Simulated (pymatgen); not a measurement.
# Replacing K by Rb in K₃RhF₆: what the powder lines tell

K₃RhF₆ (space group Fm3̄m, No. 225), with a = 8.821 Å (computed by DFT). Kinematic patterns for Cu Kα₁ radiation (1.5406 Å), with 20 %, 30 % and 40 % of the K atoms replaced at random by Rb. Each pattern is scaled to its strongest line.

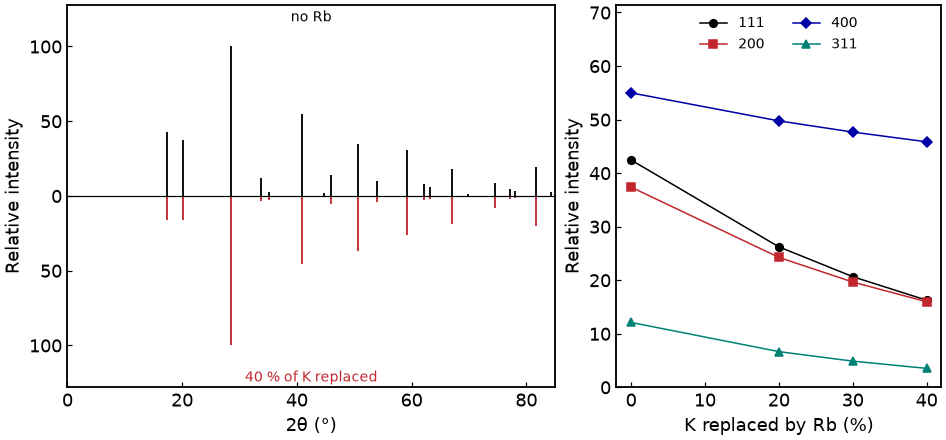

(111) at 17.40° changes most, from 42 % of the strongest line to 16 %. Rb has 37 electrons, K 19, so the site scatters X-rays more strongly, and lines in which it adds to or cancels the other atoms grow or fade. The cell was kept fixed, so the lines stay where they are; in a real solid solution the lattice constants would change too and shift them. The run says nothing on whether this crystal structure is the stable one.

What the underlying runs cost (pymatgen, X-ray powder pattern, K3RhF6): 4 runs, 2.2 to 2.3 s each, on 1 thread of Arm Neoverse N1, shared host.
